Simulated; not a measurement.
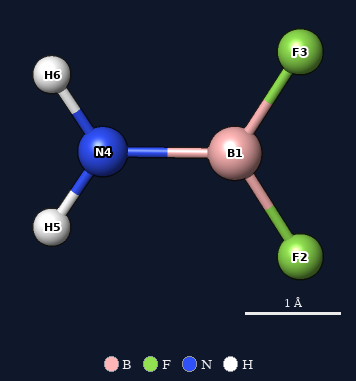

*The structure (ball-and-stick view, seen at an oblique angle; atoms are numbered from 1 in the order of the input).*

# Single-point calculation, with input and output: BNH₂F₂

The run: single-point calculation of BNH₂F₂. Method and program: RHF-MP2, frozen core/def2-QZVPP.

The geometry comes from this level: PBE0-D4/def2-TZVP.

Input
```yaml
crystal:
  periodic: [false, false, false]
  atoms:
    - {symbol: B, position_ang: [-0.830219, 0.620681, -0.385352]}
    - {symbol: F, position_ang: [-1.858112, -0.046342, -0.901312]}
    - {symbol: F, position_ang: [-0.474818, 1.757658, -0.975837]}
    - {symbol: N, position_ang: [-0.150524, 0.145691, 0.732898]}
    - {symbol: H, position_ang: [-0.403470, -0.709674, 1.192555]}
    - {symbol: H, position_ang: [0.627199, 0.634342, 1.136981]}
basis:
  gaussian: {orbitals: "def2-QZVPP.json"}
correlation: {method: mp2}
```

Hardware: 4 threads of Arm Neoverse V1, 23 GiB of memory available, shared host.

Launch command:
```bash
dft run in.yaml --threads 4 --pin off --events-out ev --progress --plain --max-ram 9574MiB
```

Log
```
Functional definition: HF
  name "HF"
  cite "Fock, Z. Phys. 61, 126 (1930) doi:10.1007/BF01340294"
  parent pbe
  exchange = exact_x
  correlation = 0
1774 factors; integrals over basis functions are off by at most 6.0e-4 eV
mean field evaluation 1: about -7602.4510 eV, gradient 4.3e1 eV
mean field evaluation 2: about -7602.4520 eV, gradient 4.3e1 eV
mean field evaluation 4: about -7605.5270 eV, gradient 2.4e0 eV
mean field evaluation 8: about -7605.5468 eV, gradient 1.4e-4 eV
mean field -7605.54678053 eV, -279.4986889598 hartree, gradient 2.6e-6 eV, S^2 0.000000; 0 other end points of the search recorded, 0 dependent functions left out
4 core orbitals not correlated: weight in the atoms' cores, before any rotation towards them, 1.000 or more for the frozen orbitals, at most 0.000 for the correlated occupied ones
reference -7605.54678053 eV, -279.4986889598 hartree; 12, 12 occupied and 272, 272 virtual orbitals, 1774 factors
second order -23.74169886 eV of doubles, -0.00000000 eV of singles
Total energy: -7629.28847940 eV, -280.3711803004 hartree
```

Results in brief

| quantity | value |
| --- | --- |
| outcome | converged |
| total energy | −7629.2885 eV |
| mean-field energy | −7605.5468 eV |
| SCF solution under orbital rotations | stable |
| wall time | 3.9 s (CPU time 15 s) |
| peak memory | 0.87 GiB |
